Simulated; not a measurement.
# VRu (P4/mmm): energies of spin spirals

Does VRu (P4/mmm) lower its energy by twisting its moments into a spiral?

Program: an electronic-structure code. Level of theory: DFT PBE, scalar-relativistic, plane waves, PAW. These are calculated values, not measurements.

## (1) Starting point

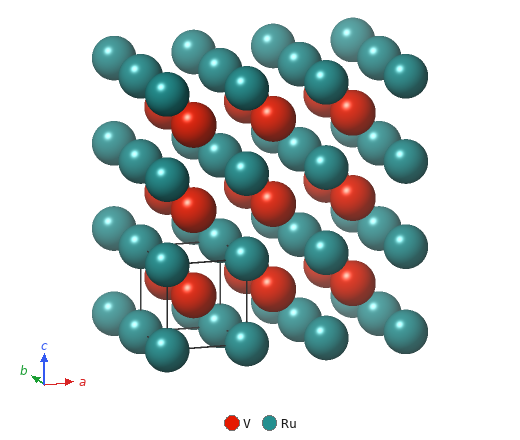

Start, viewed slightly off an axis; vanadium red, ruthenium teal. 3×2×3 cells are drawn. Atoms on the faces are drawn again on the opposite ones.

As a file:

```cif
data_structure
_symmetry_space_group_name_H-M 'P4/mmm'
_symmetry_Int_Tables_number 123
_cell_length_a 2.9600
_cell_length_b 2.9600
_cell_length_c 3.0900
_cell_angle_alpha 90.000
_cell_angle_beta 90.000
_cell_angle_gamma 90.000
_cell_volume 27.07
loop_
_atom_site_label
_atom_site_type_symbol
_atom_site_symmetry_multiplicity
_atom_site_Wyckoff_symbol
_atom_site_fract_x
_atom_site_fract_y
_atom_site_fract_z
_atom_site_occupancy
V1 V 1 d 0.50000 0.50000 0.50000 1
Ru1 Ru 1 a 0.00000 0.00000 0.00000 1
```

The cell is the deposited one, not relaxed. At PBE, an earlier run found 1.31 GPa for this cell of 13.537 Å³/atom (12×12×12 mesh), no gap, moments in the atoms' spheres V 0.51 μB.

## (2) Flat spin spiral, q = 0 Γ

Input file input.yaml:

```yaml
crystal:
  lattice:
    - [2.9599983965, 0.0, 0.0]
    - [0.0, 2.9599983965, 0.0]
    - [0.0, 0.0, 3.089998326]
  atoms:
    - { symbol: V, position: [0.5, 0.5, 0.5], spin: 0.56, spin_axis: [1.0, 0.0, 0.0] }
    - { symbol: Ru, position: [0.0, 0.0, 0.0] }
basis:
  ecutwfc: 420
  ecutrho_ratio: 4
kpoints:
  mp_grid: { grid: [12, 12, 12] }
hamiltonian:
  xc: pbe
scf:
  occupations: { method: gaussian, width: 0.05 }
output:
  forces: true
  stress: false
  eigenvalues: true
  populations: true
magnetization:
  noncollinear: true
  spin_orbit: false
  spin_spiral: { q: [0, 0, 0] }
```

The run is started by

```bash
$ dft run input.yaml --threads 4 --pin off --max-ram 9216MiB --backend cpu --events-out ev --progress --plain --runs-dir out
```

What it wrote, cut to the lines that bear on the results:

```text
Warning: RAYON_NUM_THREADS=4 ignored (pool sized by the plan → 4); use --threads N
[...]
Pseudopotentials: kind: paw
Pseudopotential: V, paw, valence charge 13, recommended cutoff 420 eV (normal), V.paw
Pseudopotential: Ru, paw, valence charge 16, recommended cutoff 420 eV (normal), Ru.paw
Functional definition: PBE
[...]
Crystal: 2 atoms, lattice volume = 27.073 Å³
Basis set: ecut = 420 eV, 511 PW (Γ), exchange–correlation on 48×48×48 points (8 copies of the dense FFT grid, shifted against one another)
Bands: 38, of which v1, the nominal top of the filled ones, is band 29 counted from 1 (28 counted from 0)
Symmetry: 16 space group operations
k-points: 196 of 1728
Spin spiral: q = (0, 0, 0) of the reciprocal vectors; moments are told in the frame that turns with it, a site's in that at the site
[...]
Starting moments: Σ|m| = 0.56 μB on 1 of 2 sites
[...]
SCF iter   1: F=—  HF=-8793.192676 eV  |F-HF|=—  |Δ(HF+E_count)|=         —  Δρ=1.69e-1  dr2=1.08e1  dr2_m=2.66e-2  ethr=3.10e-3  |M|=3.94e-1 ∫|m|=4.53e-1 μB  |m|>n=0.0e0 m-floor=0.0e0 τ_xc=2.0e-16 mc-row=0.0e0  β_m=0.30  ⟨swp⟩=4.7  Hψ=23737  notcnv=0
[...]
spin-set hold released at iteration 11 (site moments contracting): the magnetisation degrees of freedom join the quasi-Newton model from the next iteration; the mixer history was flushed
[...]
SCF iter  27: F=-8791.541846 eV  HF=-8791.541846 eV  |F-HF|=2.00e-11  |Δ(HF+E_count)|=   1.54e-9  Δρ=7.01e-7  dr2=5.61e-11  dr2_m=3.05e-11  ethr=1.00e-12  |M|=5.52e-1 ∫|m|=6.23e-1 μB  |m|>n=0.0e0 m-floor=0.0e0 τ_xc=4.3e-10 mc-row=0.0e0  ⟨swp⟩=2.8  Hψ=15119  notcnv=0
[...]
SCF converged after 27 iterations
Magnetization: |M| = 0.5521 μB,  M = (+0.5521, +0.0000, +0.0000) μB
Absolute magnetization: 0.6263 μB (∫|m|, with the PAW one-centre terms)
  site 0: m = (+0.5121, +0.0000, +0.0000) μB, |m| = 0.5121 μB  (R = 1.07 Å)
  site 1: m = (-0.0211, -0.0000, +0.0000) μB, |m| = 0.0211 μB  (R = 1.07 Å)
Free energy (F): -8791.541846 eV
[...]
E sigma→0 (E₀):  -8791.539830 eV
Entropy (-TS):   -0.004032 eV (-2.016 meV/atom)
Fermi energy:    20.664784 eV
[...]
--- Forces (eV/Å), atoms counted from 1 ---
  atom   1  V      0.00000000     0.00000000     0.00000000
  atom   2  Ru    -0.00000000    -0.00000000     0.00000000
[...]
--- Band table (eV; the first three rows and the last of 196) ---
[...]
--- Löwdin populations: 2 sites ---
  site symbol       q [e]
     0      V     12.6131
     1     Ru     16.1408
  spilling = 0.008486 (of n_electrons = 29.000000)
```

Wall time 36 s (4 threads of Arm Neoverse V2, shared host); peak memory 0.61 GiB.

This gives: a metal on this mesh, moments in the atoms' spheres V 0.51 μB.

## (3) Flat spin spiral, q = 1 X

Edit input.yaml of step 2 so:

```diff
@@ -25,2 +25,2 @@
   spin_orbit: false
-  spin_spiral: { q: [0, 0, 0] }
+  spin_spiral: { q: [0.0, 0.5, 0.0] }
```

The run is started by

```bash
$ dft run input.yaml --threads 4 --pin off --max-ram 9216MiB --backend cpu --events-out ev --progress --plain --runs-dir out
```

What it wrote, cut to the lines that bear on the results:

```text
Warning: RAYON_NUM_THREADS=4 ignored (pool sized by the plan → 4); use --threads N
[...]
[... 4 set-up lines as earlier in the session ...]
[...]
Crystal: 2 atoms, lattice volume = 27.073 Å³
Basis set: ecut = 420 eV, 511 PW (Γ), exchange–correlation on 48×48×48 points (8 copies of the dense FFT grid, shifted against one another)
Bands: 38, of which v1, the nominal top of the filled ones, is band 29 counted from 1 (28 counted from 0)
Symmetry: 4 space group operations
k-points: 343 of 1728
Spin spiral: q = (0, 0.5, 0) of the reciprocal vectors; moments are told in the frame that turns with it, a site's in that at the site
[...]
Starting moments: Σ|m| = 0.56 μB on 1 of 2 sites
[...]
WARN: the starting moments were not kept: the SCF closed with an absolute magnetisation of 1.6e-5 μB, where they sum to 0.56 μB in size (1 site). That is at most 0.1 of that sum. Measured as dr2_m measures the in/out step, that magnetisation stands 2.0e-10 eV from none, at or under the [...]
SCF converged after 23 iterations
Magnetization: |M| = 0.0000 μB,  M = (-0.0000, -0.0000, +0.0000) μB
Absolute magnetization: 0.0000 μB (∫|m|, with the PAW one-centre terms)
  site 0: m = (-0.0000, -0.0000, +0.0000) μB, |m| = 0.0000 μB  (R = 1.07 Å)
  site 1: m = (-0.0000, +0.0000, +0.0000) μB, |m| = 0.0000 μB  (R = 1.07 Å)
Free energy (F): -8791.539585 eV
[...]
E sigma→0 (E₀):  -8791.537313 eV
Entropy (-TS):   -0.004544 eV (-2.272 meV/atom)
Fermi energy:    20.681851 eV
[...]
--- Forces (eV/Å), atoms counted from 1 ---
  atom   1  V     -0.00000000    -0.00000000     0.00000000
  atom   2  Ru    -0.00000000    -0.00000002     0.00000000
[...]
--- Band table (eV; the first three rows and the last of 343) ---
[...]
--- Löwdin populations: 2 sites ---
  site symbol       q [e]
     0      V     12.6169
     1     Ru     16.1376
  spilling = 0.008467 (of n_electrons = 29.000000)
```

Wall time 61 s (4 threads of Arm Neoverse V2, shared host); peak memory 0.87 GiB.

This gives: metallic.

## (4) Flat spin spiral, q = 1 M

Edit input.yaml of step 3 so:

```diff
@@ -25,2 +25,2 @@
   spin_orbit: false
-  spin_spiral: { q: [0.0, 0.5, 0.0] }
+  spin_spiral: { q: [0.5, 0.5, 0.0] }
```

The run is started by

```bash
$ dft run input.yaml --threads 4 --pin off --max-ram 9216MiB --backend cpu --events-out ev --progress --plain --runs-dir out
```

What it wrote, cut to the lines that bear on the results:

```text
Warning: RAYON_NUM_THREADS=4 ignored (pool sized by the plan → 4); use --threads N
[...]
[... 4 set-up lines as earlier in the session ...]
[...]
Crystal: 2 atoms, lattice volume = 27.073 Å³
Basis set: ecut = 420 eV, 511 PW (Γ), exchange–correlation on 48×48×48 points (8 copies of the dense FFT grid, shifted against one another)
Bands: 38, of which v1, the nominal top of the filled ones, is band 29 counted from 1 (28 counted from 0)
[... 1 set-up line as earlier in the session ...]
k-points: 301 of 1728
Spin spiral: q = (0.5, 0.5, 0) of the reciprocal vectors; moments are told in the frame that turns with it, a site's in that at the site
[...]
Starting moments: Σ|m| = 0.56 μB on 1 of 2 sites
[...]
WARN: the starting moments were not kept: the SCF closed with an absolute magnetisation of 7.0e-6 μB, where they sum to 0.56 μB in size (1 site). That is at most 0.1 of that sum. Measured as dr2_m measures the in/out step, that magnetisation stands 2.8e-11 eV from none, at or under the [...]
SCF converged after 25 iterations
Magnetization: |M| = 0.0000 μB,  M = (-0.0000, -0.0000, +0.0000) μB
Absolute magnetization: 0.0000 μB (∫|m|, with the PAW one-centre terms)
  site 0: m = (-0.0000, -0.0000, +0.0000) μB, |m| = 0.0000 μB  (R = 1.07 Å)
  site 1: m = (-0.0000, +0.0000, +0.0000) μB, |m| = 0.0000 μB  (R = 1.07 Å)
Free energy (F): -8791.539585 eV
[...]
E sigma→0 (E₀):  -8791.537313 eV
Entropy (-TS):   -0.004544 eV (-2.272 meV/atom)
Fermi energy:    20.681856 eV
[...]
--- Forces (eV/Å), atoms counted from 1 ---
  atom   1  V     -0.00000000    -0.00000000     0.00000000
  atom   2  Ru    -0.00000000    -0.00000000     0.00000000
[...]
--- Band table (eV; the first three rows and the last of 301) ---
[...]
--- Löwdin populations: 2 sites ---
  site symbol       q [e]
     0      V     12.6169
     1     Ru     16.1376
  spilling = 0.008467 (of n_electrons = 29.000000)
```

Run time: 63 s. Hardware: 4 threads of Arm Neoverse V2, shared host; peak memory 0.81 GiB.

In short: a metal on this mesh.

## (5) Flat spin spiral, q = 1 Z

Edit input.yaml of step 4 so:

```diff
@@ -25,2 +25,2 @@
   spin_orbit: false
-  spin_spiral: { q: [0.5, 0.5, 0.0] }
+  spin_spiral: { q: [0.0, 0.0, 0.5] }
```

The run is started by

```bash
$ dft run input.yaml --threads 4 --pin off --max-ram 9216MiB --backend cpu --events-out ev --progress --plain --runs-dir out
```

What it wrote, cut to the lines that bear on the results:

```text
Warning: RAYON_NUM_THREADS=4 ignored (pool sized by the plan → 4); use --threads N
[...]
[... 4 set-up lines as earlier in the session ...]
[...]
Crystal: 2 atoms, lattice volume = 27.073 Å³
Basis set: ecut = 420 eV, 511 PW (Γ), exchange–correlation on 48×48×48 points (8 copies of the dense FFT grid, shifted against one another)
Bands: 38, of which v1, the nominal top of the filled ones, is band 29 counted from 1 (28 counted from 0)
Symmetry: 8 space group operations
k-points: 196 of 1728
Spin spiral: q = (0, 0, 0.5) of the reciprocal vectors; moments are told in the frame that turns with it, a site's in that at the site
[...]
Starting moments: Σ|m| = 0.56 μB on 1 of 2 sites
[...]
SCF converged after 37 iterations
Magnetization: |M| = 0.2242 μB,  M = (+0.2242, +0.0000, +0.0000) μB
Absolute magnetization: 0.2638 μB (∫|m|, with the PAW one-centre terms)
  site 0: m = (+0.2263, +0.0000, +0.0000) μB, |m| = 0.2263 μB  (R = 1.07 Å)
  site 1: m = (-0.0000, -0.0000, +0.0000) μB, |m| = 0.0000 μB  (R = 1.07 Å)
Free energy (F): -8791.539772 eV
[...]
E sigma→0 (E₀):  -8791.537915 eV
Entropy (-TS):   -0.003714 eV (-1.857 meV/atom)
Fermi energy:    20.687064 eV
[...]
--- Forces (eV/Å), atoms counted from 1 ---
  atom   1  V      0.00000000     0.00000000     0.00000000
  atom   2  Ru     0.00000000    -0.00000000     0.00000000
[...]
--- Band table (eV; the first three rows and the last of 196) ---
[...]
--- Löwdin populations: 2 sites ---
  site symbol       q [e]
     0      V     12.6158
     1     Ru     16.1386
  spilling = 0.008468 (of n_electrons = 29.000000)
```

Run time: 65 s. Hardware: 4 threads of Arm Neoverse V2, shared host; peak memory 0.63 GiB.

Result: no gap, moments in the atoms' spheres V 0.23 μB.

## (6) Flat spin spiral, q = 0.5 X

Edit input.yaml of step 5 so:

```diff
@@ -25,2 +25,2 @@
   spin_orbit: false
-  spin_spiral: { q: [0.0, 0.0, 0.5] }
+  spin_spiral: { q: [0.0, 0.25, 0.0] }
```

The run is started by

```bash
$ dft run input.yaml --threads 4 --pin off --max-ram 9216MiB --backend cpu --events-out ev --progress --plain --runs-dir out
```

What it wrote, cut to the lines that bear on the results:

```text
Warning: RAYON_NUM_THREADS=4 ignored (pool sized by the plan → 4); use --threads N
[...]
[... 4 set-up lines as earlier in the session ...]
[...]
Crystal: 2 atoms, lattice volume = 27.073 Å³
Basis set: ecut = 420 eV, 511 PW (Γ), exchange–correlation on 48×48×48 points (8 copies of the dense FFT grid, shifted against one another)
Bands: 38, of which v1, the nominal top of the filled ones, is band 29 counted from 1 (28 counted from 0)
[... 1 set-up line as earlier in the session ...]
k-points: 343 of 1728
Spin spiral: q = (0, 0.25, 0) of the reciprocal vectors; moments are told in the frame that turns with it, a site's in that at the site
[...]
Starting moments: Σ|m| = 0.56 μB on 1 of 2 sites
[...]
WARN: the starting moments were not kept: the SCF closed with an absolute magnetisation of 1.5e-5 μB, where they sum to 0.56 μB in size (1 site). That is at most 0.1 of that sum. Measured as dr2_m measures the in/out step, that magnetisation stands 1.3e-10 eV from none, at or under the [...]
SCF converged after 23 iterations
Magnetization: |M| = 0.0000 μB,  M = (-0.0000, +0.0000, +0.0000) μB
Absolute magnetization: 0.0000 μB (∫|m|, with the PAW one-centre terms)
  site 0: m = (-0.0000, +0.0000, +0.0000) μB, |m| = 0.0000 μB  (R = 1.07 Å)
  site 1: m = (+0.0000, +0.0000, +0.0000) μB, |m| = 0.0000 μB  (R = 1.07 Å)
Free energy (F): -8791.537996 eV
[...]
E sigma→0 (E₀):  -8791.535759 eV
Entropy (-TS):   -0.004474 eV (-2.237 meV/atom)
Fermi energy:    20.683899 eV
[...]
--- Forces (eV/Å), atoms counted from 1 ---
  atom   1  V     -0.00000000    -0.00000000     0.00000000
  atom   2  Ru    -0.00000000     0.00000001     0.00000000
[...]
--- Band table (eV; the first three rows and the last of 343) ---
[...]
--- Löwdin populations: 2 sites ---
  site symbol       q [e]
     0      V     12.6169
     1     Ru     16.1356
  spilling = 0.008533 (of n_electrons = 29.000000)
```

It took 67 s on 4 threads of Arm Neoverse V2, shared host; peak memory 0.86 GiB.

This gives: a metal on this mesh.

(Continued in part 2 of 2.)
